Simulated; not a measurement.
# Formation energy and levels of the self-interstitial N_i (6-fold void) in GaN (P6_3mc)

Charge states of N_i (6-fold void) in GaN (P6_3mc), set against the band edges. Model: a cell of 72 host atoms with 1 N put in.

Calculated with an electronic-structure code; place-levels on r2SCAN runs: charge-transition levels and formation energies with image-charge correction and potential alignment at the atomic sites; PAW set soft_1.

Experimental background.

“Vacancy defect in bulk and at (10overline10) surface of GaN: A combined first-principles theoretical and experimental analysis” (2017, arxiv:1710.05670) quotes from earlier work for GaN, wurtzite (bulk w-GaN, literature, 300 K): band gap (direct gap at Gamma) 3.4 eV [Rounded room-temperature literature value quoted in passing in the theory part].

## 1. The starting structure

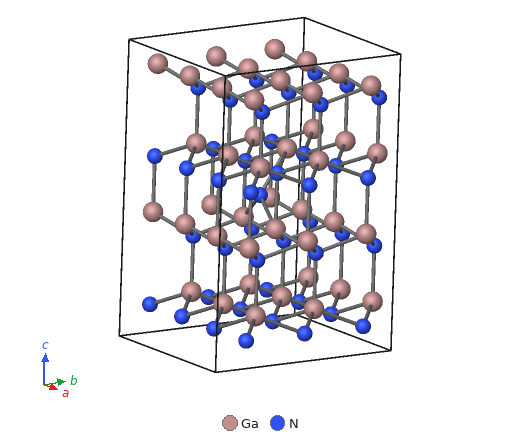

The starting structure, seen slightly off an axis (gallium pink, nitrogen blue). Some periodic images of atoms are drawn too.

The cell holds 73 atoms: 36 Ga and 37 N. Cell: a = 9.550 Å, b = 9.550 Å, c = 10.368 Å, α = 90.0°, β = 90.0°, γ = 120.0°. It derives from GaN (space group P6_3mc). Nearest the centre at fractional (0.721, 0.776, 0.344): N73 at 0.00 Å, Ga65 at 1.87 Å, N67 at 1.87 Å, Ga41 at 1.87 Å, N43 at 1.87 Å, N68 at 1.87 Å, Ga66 at 1.87 Å, N35 at 2.91 Å.

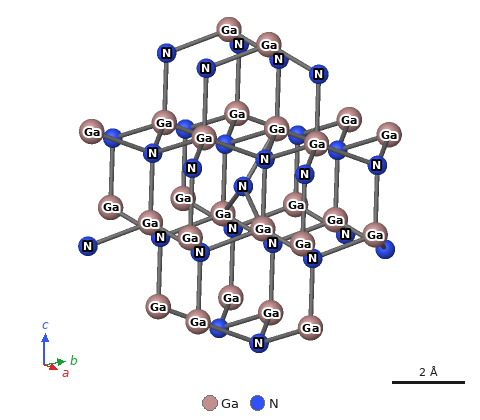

The atoms within 5 Å of the centre.

Coordinates:

```xyz
73
Lattice="9.5498 0.0000 0.0000 -4.7749 8.2704 0.0000 0.0000 0.0000 10.3677" Properties=species:S:1:pos:R:3 pbc="T T T"
Ga    1.5916    0.9189    2.5873
Ga    0.0000    1.8379    5.1792
N     1.5916    0.9189    4.5405
N     0.0000    1.8379    1.9486
Ga    1.5916    0.9189    7.7711
Ga    0.0000    1.8379   10.3630
N     1.5916    0.9189    9.7243
N     0.0000    1.8379    7.1324
Ga    0.0000    3.6757    2.5873
Ga   -1.5916    4.5947    5.1792
N     0.0000    3.6757    4.5405
N    -1.5916    4.5947    1.9486
Ga    0.0000    3.6757    7.7711
Ga   -1.5916    4.5947   10.3630
N     0.0000    3.6757    9.7243
N    -1.5916    4.5947    7.1324
Ga   -1.5916    6.4325    2.5873
Ga   -3.1833    7.3515    5.1792
N    -1.5916    6.4325    4.5405
N    -3.1833    7.3515    1.9486
Ga   -1.5916    6.4325    7.7711
Ga   -3.1833    7.3515   10.3630
N    -1.5916    6.4325    9.7243
N    -3.1833    7.3515    7.1324
Ga    4.7749    0.9189    2.5873
Ga    3.1833    1.8379    5.1792
N     4.7749    0.9189    4.5405
N     3.1833    1.8379    1.9486
Ga    4.7749    0.9189    7.7711
Ga    3.1833    1.8379   10.3630
N     4.7749    0.9189    9.7243
N     3.1833    1.8379    7.1324
Ga    3.1833    3.6757    2.5873
Ga    1.5916    4.5947    5.1792
N     3.1833    3.6757    4.5405
N     1.5916    4.5947    1.9486
Ga    3.1833    3.6757    7.7711
Ga    1.5916    4.5947   10.3630
N     3.1833    3.6757    9.7243
N     1.5916    4.5947    7.1324
Ga    1.5916    6.4325    2.5873
Ga    0.0000    7.3515    5.1792
N     1.5916    6.4325    4.5405
N     0.0000    7.3515    1.9486
Ga    1.5916    6.4325    7.7711
Ga    0.0000    7.3515   10.3630
N     1.5916    6.4325    9.7243
N     0.0000    7.3515    7.1324
Ga    7.9582    0.9189    2.5873
Ga    6.3665    1.8379    5.1792
N     7.9582    0.9189    4.5405
N     6.3665    1.8379    1.9486
Ga    7.9582    0.9189    7.7711
Ga    6.3665    1.8379   10.3630
N     7.9582    0.9189    9.7243
N     6.3665    1.8379    7.1324
Ga    6.3665    3.6757    2.5873
Ga    4.7749    4.5947    5.1792
N     6.3665    3.6757    4.5405
N     4.7749    4.5947    1.9486
Ga    6.3665    3.6757    7.7711
Ga    4.7749    4.5947   10.3630
N     6.3665    3.6757    9.7243
N     4.7749    4.5947    7.1324
Ga    4.7749    6.4325    2.5873
Ga    3.1833    7.3515    5.1792
N     4.7749    6.4325    4.5405
N     3.1833    7.3515    1.9486
Ga    4.7749    6.4325    7.7711
Ga    3.1833    7.3515   10.3630
N     4.7749    6.4325    9.7243
N     3.1833    7.3515    7.1324
N     3.1833    6.4138    3.5639
```

Screening for the image-charge correction: ε∞ = (5.83, 5.83, 6.02), ε0 = (10.10, 10.10, 11.19), computed on the host (DFPT, PBEsol, on the r2SCAN cell), and a cell off the functional's own equilibrium shifts the ionic part.

The cell's shortest repeat is 9.5 Å.

## 2. Charge states

Levels follow from differences of total energies between charge states, each relaxed by itself.

Random displacements of about 0.05 Å break the site symmetry at the start, so that the relaxation can reach a distorted minimum if there is one. Forces are taken at one point at (¼, ¼, ¼). The cell holds 3 electrons more than the neutral one, with a uniform background that keeps it neutral on the whole.

The sampling was tested on the host first: at the k-points planned (1x1x1 shifted 0.25 0.25 0.25) its energy lies -0.023 eV an atom from the dense-mesh value, a large miss, so this sampling is coarse for the host.

One state's input; the others differ in charge, spin, start and seed, and in occupations where the table says so.

Contents of qm3.relax/input.yaml:

```yaml
crystal:
  lattice:
    - [3.18327254, 0.0, 0.0]
    - [-1.59163627, 2.75679489, 0.0]
    - [0.0, 0.0, 5.18383161]
  atoms:
    - { symbol: Ga, position: [0.66666667, 0.33333333, 0.49910624] }
    - { symbol: Ga, position: [0.33333333, 0.66666667, 0.99910624] }
    - { symbol: "N", position: [0.66666667, 0.33333333, 0.87589376] }
    - { symbol: "N", position: [0.33333333, 0.66666667, 0.37589376] }
  supercell: [3, 3, 2]
  defects:
    - { interstitial: { symbol: "N", position: [0.72109, 0.775513, 0.34375] } }
total_charge: -3
basis:
  ecutwfc: 500
  xc_grid: 2
hamiltonian:
  xc: r2scan
  pseudopotentials: { kind: paw, paw: { folder: soft_1 } }
kpoints:
  mp_grid: { grid: [1, 1, 1], shift: [0.25, 0.25, 0.25] }
scf:
  occupations: { method: fixed }
  max_iter: 60
output:
  forces: true
  charged_corrections: { epsilon: [5.83, 5.83, 6.02], static_epsilon: [10.1, 10.1, 11.19] }
relax:
  f_tol: 0.02
  max_steps: 80
  random_displacement: { amplitude: 0.05, seed: 4259 }
checkpoint:
  write: "../qm3.relax.run"
  compress: false
  write_wavefunctions: true
  write_every: 100000
```

Started as:

```sh
dft run input.yaml --threads 6 --pin off --max-ram 37683MiB --backend cuda --events-out ev --progress --plain --runs-dir out
```

The relaxed structure is kept and the sampling changed to a 2×2×2 shifted mesh.

The run of this state that the levels use, under r2SCAN:

Contents of qm3.point/input.yaml:

```yaml
crystal:
  checkpoint: "../qm3.relax.run"
  host: checkpoint
total_charge: -3
basis:
  ecutwfc: 500
  xc_grid: 2
hamiltonian:
  xc: r2scan
  pseudopotentials: { kind: paw, paw: { folder: soft_1 } }
kpoints:
  mp_grid: { grid: [2, 2, 2], shift: [0.5, 0.5, 0.5] }
scf:
  occupations: { method: fermi_dirac, width: 0.01 }
  max_iter: 60
output:
  forces: true
  eigenvalues: true
  charged_corrections:
    epsilon: [5.83, 5.83, 6.02]
    static_epsilon: [10.1, 10.1, 11.19]
    defect_position: [0.72109, 0.775513, 0.34375]
  eigenstates: { localisation: true }
  populations: true
checkpoint:
  read: "../qm3.relax.run"
  write: "../qm3.point.run"
  compress: false
  write_wavefunctions: false
  write_every: 100000
```

Relaxations under r2SCAN at one point at (¼, ¼, ¼); times on 1 × NVIDIA H100 80GB HBM3 with 6 threads of AMD EPYC 7R13 (Zen 3), shared host:

```
charge  moment (μB)  occupations    outcome  steps  largest displacement against the far atoms (Å)  time
    −3            0        fixed  converged     11                                            0.86  20 s
    −3            2        fixed  converged     13                                            0.94  31 s
    −2            1        fixed  converged     13                                            0.93  29 s
    −1            0        fixed  converged     12                                            1.02  26 s
    −1            2        fixed  converged     15                                            0.97  39 s
     0            1        fixed  converged     27                                            1.29  62 s
    +1            0        fixed  converged     20                                            1.32  32 s
    +1            2        fixed  converged     10                                            1.30  23 s
```

Single points under r2SCAN at a 2×2×2 shifted mesh; times on 1 × NVIDIA H100 80GB HBM3 with 6 threads of AMD EPYC 7R13 (Zen 3), shared host:

```
charge  moment (μB)  occupations    outcome   time
    −3            0  fermi-dirac  converged  9.7 s
    −3            2  fermi-dirac  converged   20 s
    −2            1  fermi-dirac  converged   23 s
    −1            0  fermi-dirac  converged   10 s
    −1            2  fermi-dirac  converged   25 s
     0            1  fermi-dirac  converged   23 s
    +1            0  fermi-dirac  converged   11 s
    +1            2  fermi-dirac  converged   21 s
```

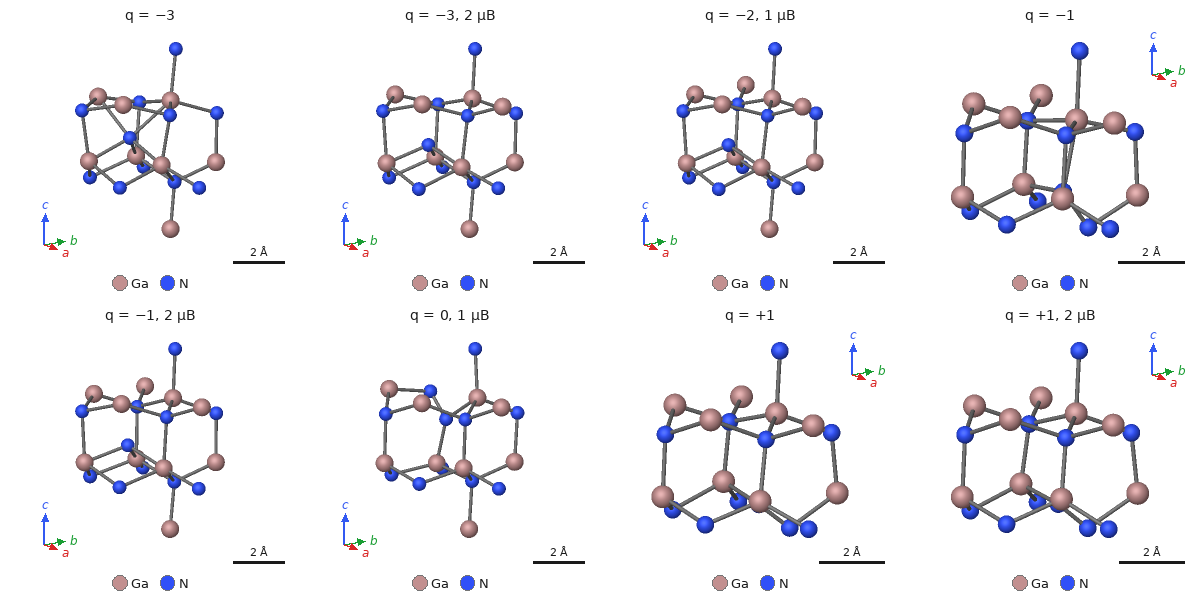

The structures near the centre after relaxation with r2SCAN, by charge.

Distances (Å) from N73 to the nearest atoms after relaxation with r2SCAN:

```
charge  moment (μB)       1.       2.       3.       4.       5.      6.
    −3            0  Ga 1.89  Ga 1.93  Ga 1.93  Ga 2.20  Ga 2.21  N 2.35
    −3            2  Ga 1.88  Ga 1.88  Ga 1.89   N 2.41   N 2.41  N 2.42
    −2            1  Ga 1.88  Ga 1.88  Ga 1.89   N 2.41   N 2.41  N 2.42
    −1            0   N 1.47  Ga 1.82  Ga 1.84  Ga 2.24  Ga 2.45  N 2.65
    −1            2  Ga 1.91  Ga 1.94  Ga 1.98   N 2.33   N 2.34  N 2.37
     0            1   N 1.36  Ga 1.87  Ga 1.87  Ga 2.59  Ga 2.66  N 2.72
    +1            0   N 1.26  Ga 1.92  Ga 1.93  Ga 2.64  Ga 2.71  N 2.79
    +1            2   N 1.27  Ga 1.93  Ga 1.94  Ga 2.64  Ga 2.74  N 2.83
```

[end of part 1 of 3]

[Logs are printed without paths, hosts, clocks, repeated set-up lines and the standing remarks that a program may print on its own settings, such as how far it seeks lower states.]

[Hosts, paths, dates, database ids (printed as entryN), source tags and the programs' standing remarks are cut or masked in the printed files.]

[Where a table of states has a column of steps, it counts the stored structures, which are thinned; the runs took as many ionic steps or more.]

[A defect's name tells the site on which it was built; relaxed atoms can leave that site.]

[For some hosts the program warned that the k-mesh of the response run may be too coarse for force constants and the static dielectric constant; such warnings are not shown here.]
